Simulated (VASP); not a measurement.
# KF: band edges, masses and strain, part 5 of 7

Aim: the gap of KF, the masses at its band edges and their response to strain. The start is a cell from a database of measured crystal structures.

VASP 6.6.1, plane waves and PAW; the level of theory is named at each step.

So far, least gap on mesh and path (eV): step 3 (bands on a dense mesh, PBE) 6.17; step 5 (bands with spin-orbit coupling, PBE, spin-orbit coupling) 6.14.

**7. Dielectric tensor, Born charges and zone-centre modes (continued)**

Level of this step: PBE; plane waves and PAW (K_sv, F) (VASP).

Born effective charge (e), principal values of the symmetric part by kind of site:

| atom | atoms with these values | low | middle | high | mean |
| --- | --- | --- | --- | --- | --- |
| K1 | 1 | 1.14 | 1.14 | 1.14 | 1.14 |
| F2 | 1 | -1.14 | -1.14 | -1.14 | -1.14 |

In full for F2:

```
-1.14  0.00  0.00
 0.00 -1.14  0.00
 0.00  0.00 -1.14
```

Infrared lines, with heights relative to the strongest:

| position (cm⁻¹) | lines merged | squared mode dipole, relative |
| --- | --- | --- |
| 187 | 3 | 100 |

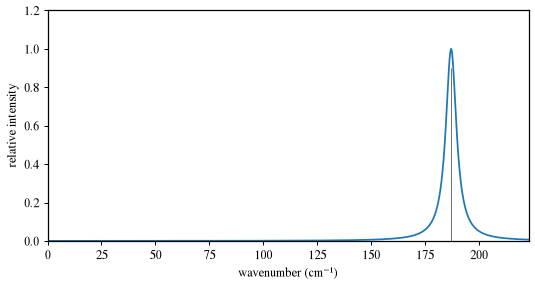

The infrared spectrum, broadened with Lorentzians of width 6 cm⁻¹; bars mark the lines.

Transverse limit, no LO-TO splitting. The modes at Γ (shares of kinetic energy by element, %):

| mode | frequency (cm⁻¹) | symmetry | IR | K % | F % |
| --- | --- | --- | --- | --- | --- |
| 1 | -0.3 | acoustic | 2.8e-7 | 67 | 33 |
| 2 | -0.3 | acoustic | 2.8e-7 | 67 | 33 |
| 3 | -0.3 | acoustic | 2.8e-7 | 67 | 33 |
| 4 | 187.2 | T1u | 0.10 | 33 | 67 |
| 5 | 187.2 | T1u | 0.10 | 33 | 67 |
| 6 | 187.2 | T1u | 0.10 | 33 | 67 |

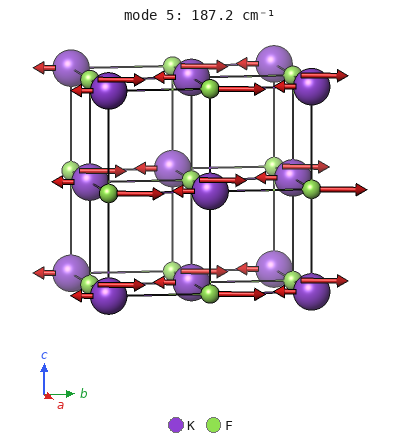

Displacement patterns of mode 5 at Γ; arrows are exaggerated. Some periodic images of atoms are drawn too.

**8. Bands on the mesh of the strain series**

The unstrained gap is taken on the mesh of the strained cells, so that mesh errors cancel.

Contents of INCAR:

```
SYSTEM = KF
PREC = Accurate
ENCUT = 520
EDIFF = 1E-06
NELM = 100
ISMEAR = 0
SIGMA = 0.02
LREAL = .FALSE.
ALGO = Normal
GGA = PE
NBANDS = 20
LORBIT = 11
LWAVE = .FALSE.
LCHARG = .FALSE.
KPAR = 4
ISIF = 2
```

Contents of POSCAR:

```
KF
1.0
    0.0000000000      2.6718500000      2.6718500000
    2.6718500000      0.0000000000      2.6718500000
    2.6718500000      2.6718500000      0.0000000000
K F
1 1
Direct
    0.0000000000      0.0000000000      0.0000000000
    0.5000000000      0.5000000000      0.5000000000
```

Contents of KPOINTS:

```
Automatic mesh
0
Gamma
10 10 10
0 0 0
```

Contents of KPOINTS_OPT:

```
Line mode
16
Line-mode
Reciprocal
  0.00000000   0.00000000   0.00000000 GAMMA
  0.50000000   0.00000000   0.50000000 X

  0.50000000   0.00000000   0.50000000 X
  0.50000000   0.25000000   0.75000000 W

  0.50000000   0.25000000   0.75000000 W
  0.37500000   0.37500000   0.75000000 K

  0.37500000   0.37500000   0.75000000 K
  0.00000000   0.00000000   0.00000000 GAMMA

  0.00000000   0.00000000   0.00000000 GAMMA
  0.50000000   0.50000000   0.50000000 L

  0.50000000   0.50000000   0.50000000 L
  0.62500000   0.25000000   0.62500000 U

  0.62500000   0.25000000   0.62500000 U
  0.50000000   0.25000000   0.75000000 W

  0.50000000   0.25000000   0.75000000 W
  0.50000000   0.50000000   0.50000000 L

  0.50000000   0.50000000   0.50000000 L
  0.37500000   0.37500000   0.75000000 K

  0.62500000   0.25000000   0.62500000 U
  0.50000000   0.00000000   0.50000000 X
```

PAW data sets: K_sv and F (PBE family, release 64).

Launch:

```
mpirun -np 4 vasp_std
```

Output:

```text
[... set-up lines as in an earlier step ...]
 entering main loop
       N       E                     dE             d eps       ncg     rms          rms(c)
DAV:   1     0.111424921900E+03    0.11142E+03   -0.77173E+03  1880   0.771E+02
DAV:   2    -0.550923665116E+01   -0.11693E+03   -0.10678E+03  2180   0.231E+02
DAV:   3    -0.945452033974E+01   -0.39453E+01   -0.39190E+01  2580   0.373E+01
DAV:   4    -0.955219848036E+01   -0.97678E-01   -0.97649E-01  2484   0.526E+00
DAV:   5    -0.955352873918E+01   -0.13303E-02   -0.13302E-02  2568   0.491E-01    0.633E+00
DAV:   6    -0.831946398181E+01    0.12341E+01   -0.22642E+00  2032   0.111E+01    0.433E+00
DAV:   7    -0.829201922188E+01    0.27445E-01   -0.72741E-02  2180   0.182E+00    0.215E+00
DAV:   8    -0.828668859453E+01    0.53306E-02   -0.41333E-02  2068   0.157E+00    0.263E-01
DAV:   9    -0.828918750770E+01   -0.24989E-02   -0.31293E-03  2368   0.405E-01    0.125E-01
DAV:  11    -0.829006664350E+01   -0.66066E-04   -0.60928E-05  2132   0.655E-02    0.255E-02
DAV:  12    -0.829006894796E+01   -0.23045E-05   -0.61902E-06  2112   0.250E-02    0.341E-03
DAV:  13    -0.829006948545E+01   -0.53749E-06   -0.15935E-06  2088   0.959E-03
   1 F= -.82900695E+01 E0= -.82900695E+01  d E =-.414561E-43
 Start KPOINTS_OPT (optional k-point list driver)
k-point batch [1-47\160]
       N       E                     dE             ncg
DAV:   1    -0.352057802847E+04   -0.28298E+05     1880
DAV:   2    -0.888814826811E+04   -0.53676E+04     2288
DAV:   3    -0.907516475591E+04   -0.18702E+03     2552
DAV:   4    -0.907986400536E+04   -0.46992E+01     2500
DAV:   5    -0.907992814694E+04   -0.64142E-01     2532
DAV:   6    -0.907992970435E+04   -0.15574E-02     2504
DAV:   7    -0.907992977272E+04   -0.68371E-04     2128
DAV:   8    -0.907992977634E+04   -0.36254E-05     1580
DAV:   9    -0.907992977650E+04   -0.15450E-06     1496
[...]
k-point batch [142-160\160]
       N       E                     dE             ncg
DAV:   1     0.144447697823E+05   -0.13211E+05      760
DAV:   2     0.122915781591E+05   -0.21532E+04      940
DAV:   3     0.122167279774E+05   -0.74850E+02     1044
DAV:   4     0.122144459788E+05   -0.22820E+01     1000
DAV:   5     0.122144202702E+05   -0.25709E-01      996
DAV:   6     0.122144192939E+05   -0.97628E-03      988
DAV:   7     0.122144192446E+05   -0.49307E-04      868
DAV:   8     0.122144192419E+05   -0.26340E-05      604
DAV:   9     0.122144192418E+05   -0.12033E-06      576
```

Wall time 28 s (4 MPI ranks of AMD EPYC 7R43, shared host); peak memory 0.67 GiB.

From OUTCAR (step 8):

```text
   k-points           NKPTS =     47   k-points in BZ     NKDIM =     47   number of bands    NBANDS=     20

   NELECT =      16.0000    total number of electrons

 E-fermi :  -2.6148

 k-point     2 :       0.1000    0.0000    0.0000
  band No.  band energies     occupation
    ...
      4     -12.1961      2.00000
      5     -12.1961      2.00000
      6      -2.8968      2.00000
      7      -2.8385      2.00000
      8      -2.8385      2.00000
      9       3.6429      0.00000
     10       7.7048      0.00000
     11       8.0108      0.00000
     12       8.0108      0.00000
     13       9.6386      0.00000
    ...

  Total        0.3344355      0.3344355      0.3344355      0.0000000     -0.0000000      0.0000000
  in kB       14.0461326     14.0461326     14.0461326      0.0000000     -0.0000000      0.0000000
  external PRESSURE =      14.0461326 kB  Pullay stress =       0.0000000 kB

  FREE ENERGIE OF THE ION-ELECTRON SYSTEM (eV)
  ---------------------------------------------------
  free  energy   TOTEN  =        -8.2900694855 eV

  energy  without entropy=       -8.2900694855  energy(sigma->0) =       -8.29006949

[... 11 parts as in an earlier step ...]

[... 6 further parts left out ...]
```

Numbers from this step:

```yaml
scf_cycles: 13
bands: 20
irreducible_k_points: 47
free_energy_toten: -8.290 eV
fermi_energy: -2.615 eV
pressure: 1.405 GPa
least_gap_on_mesh_and_path: 6.165 eV
least_direct_gap_on_mesh_and_path: 6.165 eV
```

The electronic bands at the labelled points (eV, zero at the valence-band top; v1 is the highest filled band, c1 the lowest empty one):

| point | v3 | v2 | v1 | c1 | c2 | c3 | c4 |
| --- | --- | --- | --- | --- | --- | --- | --- |
| Γ | 0.00 | 0.00 | 0.00 | 6.17 | 10.68 | 10.68 | 10.68 |
| X | -0.21 | -0.06 | -0.06 | 8.20 | 10.30 | 11.81 | 13.61 |
| W | -0.40 | -0.17 | -0.17 | 9.73 | 9.73 | 11.20 | 13.41 |
| K | -0.34 | -0.20 | -0.20 | 8.95 | 10.73 | 11.07 | 13.60 |
| Γ | 0.00 | 0.00 | 0.00 | 6.17 | 10.68 | 10.68 | 10.68 |
| L | -0.79 | -0.35 | -0.35 | 9.07 | 10.61 | 12.07 | 12.07 |
| U | -0.34 | -0.20 | -0.20 | 8.95 | 10.73 | 11.07 | 13.60 |
| W | -0.40 | -0.17 | -0.17 | 9.73 | 9.73 | 11.20 | 13.41 |
| L | -0.79 | -0.35 | -0.35 | 9.07 | 10.61 | 12.07 | 12.07 |
| K | -0.34 | -0.20 | -0.20 | 8.95 | 10.73 | 11.07 | 13.60 |
| jump to U | -0.34 | -0.20 | -0.20 | 8.95 | 10.73 | 11.07 | 13.60 |
| X | -0.21 | -0.06 | -0.06 | 8.20 | 10.30 | 11.81 | 13.61 |

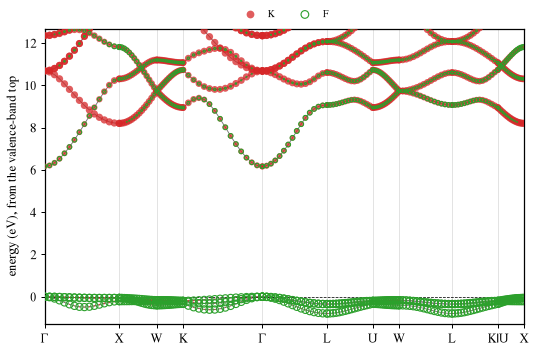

Electronic bands along the path; dots are coloured as in the legend, and their area grows with the weight.

On this path the gap is direct, 6.17 eV, with the valence top at Γ and the conduction bottom at Γ.

**9. Strained cell, atoms relaxed, strain hydrostatic -0.5 %**

Strain can move atoms inside the cell where symmetry leaves them free, so a relaxation comes before the gap is read.

INCAR: that of step 8 with these lines changed.

```diff
@@ -10,3 +10,3 @@
 GGA = PE
-NBANDS = 20
+NBANDS = 14
 LORBIT = 11
@@ -15,2 +15,5 @@
 KPAR = 4
+IBRION = 2
+NSW = 30
 ISIF = 2
+EDIFFG = -0.003
```

Contents of POSCAR:

```
KF
1.0
    0.0000000000      2.6584907500      2.6584907500
    2.6584907500      0.0000000000      2.6584907500
    2.6584907500      2.6584907500      0.0000000000
K F
1 1
Direct
    0.0000000000      0.0000000000      0.0000000000
    0.5000000000      0.5000000000      0.5000000000
```

KPOINTS is that of step 8.

Launch:

```
mpirun -np 4 vasp_std
```

Output:

```text
[... set-up lines as in an earlier step ...]
 entering main loop
       N       E                     dE             d eps       ncg     rms          rms(c)
DAV:   1     0.112444212059E+03    0.11244E+03   -0.83497E+03  1316   0.111E+03
DAV:   2    -0.489785040446E+01   -0.11734E+03   -0.10665E+03  1712   0.297E+02
DAV:   3    -0.940347250388E+01   -0.45056E+01   -0.44822E+01  1700   0.533E+01
DAV:   4    -0.954129963008E+01   -0.13783E+00   -0.13779E+00  1776   0.824E+00
DAV:   5    -0.954277705956E+01   -0.14774E-02   -0.14774E-02  1736   0.892E-01    0.635E+00
DAV:   6    -0.831224247982E+01    0.12305E+01   -0.36885E+00  1442   0.160E+01    0.404E+00
DAV:   7    -0.828445674605E+01    0.27786E-01   -0.76920E-02  1570   0.242E+00    0.233E+00
DAV:   8    -0.828122340531E+01    0.32333E-02   -0.52747E-02  1484   0.239E+00    0.203E-01
DAV:   9    -0.828272680192E+01   -0.15034E-02   -0.49030E-03  1620   0.584E-01    0.121E-01
DAV:  10    -0.828320033201E+01   -0.47353E-03   -0.59347E-04  1498   0.210E-01    0.602E-02
DAV:  11    -0.828334800251E+01   -0.14767E-03   -0.16385E-04  1382   0.103E-01    0.184E-02
DAV:  12    -0.828334230789E+01    0.56946E-05   -0.23039E-05  1628   0.426E-02    0.432E-03
DAV:  13    -0.828334272644E+01   -0.41855E-06   -0.37940E-06  1388   0.173E-02
   1 F= -.82833427E+01 E0= -.82833427E+01  d E =-.828334E+01
 curvature:   0.00 expect dE= 0.000E+00 dE for cont linesearch  0.000E+00
 trial: gam= 0.00000 g(F)=  0.108E-59 g(S)=  0.000E+00 ort = 0.000E+00 (trialstep = 0.100E+01)
 search vector abs. value=  0.100E-09
 reached required accuracy - stopping structural energy minimisation
```

Elapsed: 8 s, on 4 MPI ranks; peak memory 0.54 GiB.

From OUTCAR (step 9):

```text
   ENCUT  =  520.0 eV  38.22 Ry    6.18 a.u.   6.99  6.99  6.99*2*pi/ulx,y,z

   NELECT =      16.0000    total number of electrons

 E-fermi :  -2.6690

 k-point     1 :       0.0000    0.0000    0.0000
  band No.  band energies     occupation
    ...
      4     -12.0996      2.00000
      5     -12.0996      2.00000
      6      -2.7627      2.00000
      7      -2.7627      2.00000
      8      -2.7627      2.00000
      9       3.4815      0.00000
     10       7.9571      0.00000
     11       7.9571      0.00000
     12       7.9571      0.00000
     13       9.6491      0.00000
    ...

  Total        0.4609593      0.4609593      0.4609593      0.0000000      0.0000000      0.0000000
  in kB       19.6534022     19.6534022     19.6534022      0.0000000      0.0000000      0.0000000
  external PRESSURE =      19.6534022 kB  Pullay stress =       0.0000000 kB

 POSITION                                       TOTAL-FORCE (eV/Angst)
 -----------------------------------------------------------------------------------
      0.00000      0.00000      0.00000        -0.000000      0.000000      0.000000
      2.65849      2.65849      2.65849         0.000000     -0.000000     -0.000000
 -----------------------------------------------------------------------------------
    total drift:                                0.000000      0.000000      0.000000

  FREE ENERGIE OF THE ION-ELECTRON SYSTEM (eV)
  ---------------------------------------------------
  free  energy   TOTEN  =        -8.2833427264 eV

  energy  without entropy=       -8.2833427264  energy(sigma->0) =       -8.28334273

[... 5 parts as in an earlier step ...]

[... 12 further parts left out ...]
```

CONTCAR:

```
KF
   1.00000000000000
     0.0000000000000000    2.6584907499999999    2.6584907499999999
     2.6584907499999999    0.0000000000000000    2.6584907499999999
     2.6584907499999999    2.6584907499999999    0.0000000000000000
  K               F
     1     1
Direct
     0.0000000000000000    0.0000000000000000    0.0000000000000000
     0.5000000000000000    0.5000000000000000    0.5000000000000000
```

The forces vanish from the start, and no atom moves.

Numbers from this step:

* bands: 14
* free energy (TOTEN): -8.283 eV
* Fermi energy: -2.669 eV
* pressure: 1.965 GPa
* gap on the k-mesh: 6.244 eV
* least direct gap on the k-mesh: 6.244 eV

**10. Bands of the strained cell, strain hydrostatic -0.5 %**

The gap is read at the strained, relaxed geometry.

INCAR: that of step 9 with these lines changed.

```diff
@@ -10,3 +10,3 @@
 GGA = PE
-NBANDS = 14
+NBANDS = 20
 LORBIT = 11
@@ -15,5 +15,2 @@
 KPAR = 4
-IBRION = 2
-NSW = 30
 ISIF = 2
-EDIFFG = -0.003
```

POSCAR is that of step 9.

KPOINTS is that of step 9.

KPOINTS_OPT is that of step 8.

Launch:

```
mpirun -np 4 vasp_std
```

Output:

```text
[... set-up lines as in an earlier step ...]
 entering main loop
       N       E                     dE             d eps       ncg     rms          rms(c)
DAV:   1     0.109956589495E+03    0.10996E+03   -0.78500E+03  1880   0.776E+02
DAV:   2    -0.558213633566E+01   -0.11554E+03   -0.10523E+03  2192   0.232E+02
DAV:   3    -0.943486784848E+01   -0.38527E+01   -0.38262E+01  2504   0.372E+01
DAV:   4    -0.954050795557E+01   -0.10564E+00   -0.10558E+00  2516   0.565E+00
DAV:   5    -0.954277514055E+01   -0.22672E-02   -0.22671E-02  2520   0.669E-01    0.635E+00
DAV:   6    -0.831161843613E+01    0.12312E+01   -0.22400E+00  2016   0.112E+01    0.442E+00
DAV:   7    -0.828505917763E+01    0.26559E-01   -0.72677E-02  2200   0.182E+00    0.220E+00
DAV:   8    -0.828004528707E+01    0.50139E-02   -0.40690E-02  2080   0.156E+00    0.265E-01
DAV:   9    -0.828248696028E+01   -0.24417E-02   -0.31058E-03  2376   0.405E-01    0.124E-01
DAV:  10    -0.828327640373E+01   -0.78944E-03   -0.68312E-04  2044   0.175E-01    0.662E-02
DAV:  11    -0.828333994947E+01   -0.63546E-04   -0.59092E-05  2104   0.655E-02    0.259E-02
DAV:  12    -0.828334223150E+01   -0.22820E-05   -0.61934E-06  2132   0.251E-02    0.337E-03
DAV:  13    -0.828334276015E+01   -0.52865E-06   -0.15790E-06  2068   0.959E-03
   1 F= -.82833428E+01 E0= -.82833428E+01  d E =-.440393E-21
 Start KPOINTS_OPT (optional k-point list driver)
k-point batch [1-47\160]
       N       E                     dE             ncg
DAV:   1    -0.342292042629E+04   -0.27923E+05     1880
DAV:   2    -0.884340276706E+04   -0.54205E+04     2288
DAV:   3    -0.902905578120E+04   -0.18565E+03     2500
DAV:   4    -0.903412915691E+04   -0.50734E+01     2532
DAV:   5    -0.903420010694E+04   -0.70950E-01     2492
DAV:   6    -0.903420236902E+04   -0.22621E-02     2488
DAV:   7    -0.903420247982E+04   -0.11080E-03     2180
DAV:   8    -0.903420248582E+04   -0.59996E-05     1604
DAV:   9    -0.903420248606E+04   -0.23649E-06     1504
[...]
k-point batch [142-160\160]
       N       E                     dE             ncg
DAV:   1     0.141611543954E+05   -0.13140E+05      760
DAV:   2     0.119515675979E+05   -0.22096E+04      916
DAV:   3     0.118726520617E+05   -0.78916E+02     1028
DAV:   4     0.118707256877E+05   -0.19264E+01      972
DAV:   5     0.118707096644E+05   -0.16023E-01     1020
DAV:   6     0.118707090862E+05   -0.57814E-03      964
DAV:   7     0.118707090569E+05   -0.29323E-04      912
DAV:   8     0.118707090562E+05   -0.73733E-06      576
```

It took 27 s on 4 MPI ranks; peak memory 0.66 GiB; 1.8 min of CPU time.

Parts of OUTCAR (step 10):

```text
   NELECT =      16.0000    total number of electrons

 E-fermi :  -2.6386

 k-point     1 :       0.0000    0.0000    0.0000
  band No.  band energies     occupation
    ...
      4     -12.0992      2.00000
      5     -12.0992      2.00000
      6      -2.7633      2.00000
      7      -2.7633      2.00000
      8      -2.7633      2.00000
      9       3.4813      0.00000
     10       7.9572      0.00000
     11       7.9572      0.00000
     12       7.9572      0.00000
     13       9.6493      0.00000
    ...

  Total        0.4617714      0.4617714      0.4617714      0.0000000      0.0000000     -0.0000000
  in kB       19.6880271     19.6880271     19.6880271      0.0000000      0.0000000     -0.0000000
  external PRESSURE =      19.6880271 kB  Pullay stress =       0.0000000 kB

 POSITION                                       TOTAL-FORCE (eV/Angst)
 -----------------------------------------------------------------------------------
      0.00000      0.00000      0.00000         0.000000     -0.000000      0.000000
      2.65849      2.65849      2.65849        -0.000000      0.000000     -0.000000
 -----------------------------------------------------------------------------------
    total drift:                                0.000000      0.000000      0.000000

  FREE ENERGIE OF THE ION-ELECTRON SYSTEM (eV)
  ---------------------------------------------------
  free  energy   TOTEN  =        -8.2833427601 eV

  energy  without entropy=       -8.2833427601  energy(sigma->0) =       -8.28334276

[... 8 parts as in an earlier step ...]

[... 9 further parts left out ...]
```

Numbers from this step:

```yaml
bands: 20
fermi_energy: -2.639 eV
pressure: 1.969 GPa
least_gap_on_mesh_and_path: 6.245 eV
least_direct_gap_on_mesh_and_path: 6.245 eV
```

Electronic bands along the path, in eV, zero at the valence-band top; v1 is the highest filled band, c1 the lowest empty one:

| point | v3 | v2 | v1 | c1 | c2 | c3 | c4 |
| --- | --- | --- | --- | --- | --- | --- | --- |
| Γ | 0.00 | 0.00 | 0.00 | 6.24 | 10.72 | 10.72 | 10.72 |
| X | -0.21 | -0.05 | -0.05 | 8.21 | 10.39 | 11.93 | 13.69 |
| W | -0.42 | -0.16 | -0.16 | 9.78 | 9.78 | 11.28 | 13.52 |
| K | -0.34 | -0.20 | -0.19 | 8.98 | 10.81 | 11.16 | 13.69 |
| Γ | 0.00 | 0.00 | 0.00 | 6.24 | 10.72 | 10.72 | 10.72 |
| L | -0.81 | -0.36 | -0.36 | 9.13 | 10.72 | 12.14 | 12.14 |
| U | -0.34 | -0.20 | -0.19 | 8.98 | 10.81 | 11.16 | 13.69 |
| W | -0.42 | -0.16 | -0.16 | 9.78 | 9.78 | 11.28 | 13.52 |
| L | -0.81 | -0.36 | -0.36 | 9.13 | 10.72 | 12.14 | 12.14 |
| K | -0.34 | -0.20 | -0.19 | 8.98 | 10.81 | 11.16 | 13.69 |
| jump to U | -0.34 | -0.20 | -0.19 | 8.98 | 10.81 | 11.16 | 13.69 |
| X | -0.21 | -0.05 | -0.05 | 8.21 | 10.39 | 11.93 | 13.69 |

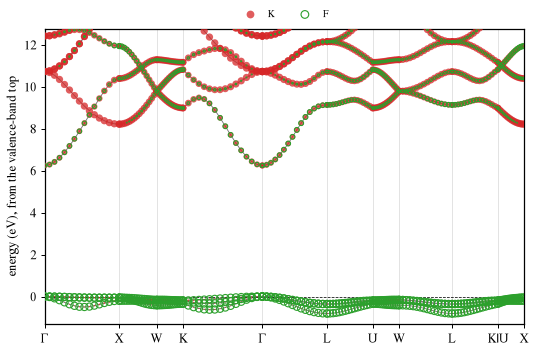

Electronic bands along the path; dots are coloured as in the legend, and their area grows with the weight.

For the least gap on mesh and path, step 8 gave 6.17 eV; this run, with strain hydrostatic -0.5 %, gives 6.24 eV.

**11. Strained cell, atoms relaxed, strain hydrostatic 0.5 %**

INCAR: that of step 10 with these lines changed.

```diff
@@ -10,3 +10,3 @@
 GGA = PE
-NBANDS = 20
+NBANDS = 14
 LORBIT = 11
@@ -15,2 +15,5 @@
 KPAR = 4
+IBRION = 2
+NSW = 30
 ISIF = 2
+EDIFFG = -0.003
```

Contents of POSCAR:

```
KF
1.0
    0.0000000000      2.6852092500      2.6852092500
    2.6852092500      0.0000000000      2.6852092500
    2.6852092500      2.6852092500      0.0000000000
K F
1 1
Direct
    0.0000000000      0.0000000000      0.0000000000
    0.5000000000      0.5000000000      0.5000000000
```

KPOINTS is that of step 10.

Launch:

```
mpirun -np 4 vasp_std
```

Output:

```text
[... set-up lines as in an earlier step ...]
 entering main loop
       N       E                     dE             d eps       ncg     rms          rms(c)
DAV:   1     0.110831711497E+03    0.11083E+03   -0.82722E+03  1316   0.111E+03
DAV:   2    -0.480538912599E+01   -0.11564E+03   -0.10575E+03  1696   0.297E+02
DAV:   3    -0.941093453007E+01   -0.46055E+01   -0.45729E+01  1682   0.537E+01
DAV:   4    -0.956082690813E+01   -0.14989E+00   -0.14986E+00  1824   0.873E+00
[...]
DAV:  11    -0.829491746199E+01   -0.15212E-03   -0.16501E-04  1388   0.103E-01    0.182E-02
DAV:  12    -0.829491233171E+01    0.51303E-05   -0.22241E-05  1634   0.412E-02    0.429E-03
DAV:  13    -0.829491268742E+01   -0.35571E-06   -0.38308E-06  1376   0.171E-02
   1 F= -.82949127E+01 E0= -.82949127E+01  d E =-.829491E+01
[...]
reached required accuracy - stopping structural energy minimisation
```

Wall time 7.8 s (4 MPI ranks); peak memory 0.57 GiB; 29 s of CPU time.

From OUTCAR (step 11):

```text
  Total        0.2117181      0.2117181      0.2117181      0.0000000     -0.0000000      0.0000000
  in kB        8.7600005      8.7600005      8.7600005      0.0000000     -0.0000000      0.0000000
  external PRESSURE =       8.7600005 kB  Pullay stress =       0.0000000 kB

 POSITION                                       TOTAL-FORCE (eV/Angst)
 -----------------------------------------------------------------------------------
      0.00000      0.00000      0.00000        -0.000000      0.000000     -0.000000
      2.68521      2.68521      2.68521         0.000000     -0.000000      0.000000
 -----------------------------------------------------------------------------------
    total drift:                                0.000000      0.000000      0.000000

  FREE ENERGIE OF THE ION-ELECTRON SYSTEM (eV)
  ---------------------------------------------------
  free  energy   TOTEN  =        -8.2949126874 eV

  energy  without entropy=       -8.2949126874  energy(sigma->0) =       -8.29491269

[... 2 parts as in an earlier step ...]

[... 2 further parts left out ...]
[key lines of the parts left out:]
E-fermi :  -2.6683
```

The forces vanish from the start, and no atom moves.

[end of part 5 of 7]

[Lines on the potential files, build, host, timing and source positions are cut from VASP's logs without a mark.]

[Logs are printed without paths, hosts, clocks, repeated set-up lines and the standing remarks that a program may print on its own settings, such as how far it seeks lower states.]

[Hosts, paths, dates, database ids (printed as entryN), source tags and the programs' standing remarks are cut or masked in the printed files.]

[In band tables of VASP the shares of atoms and orbitals are scaled to a sum of 1 inside the atoms' spheres.]
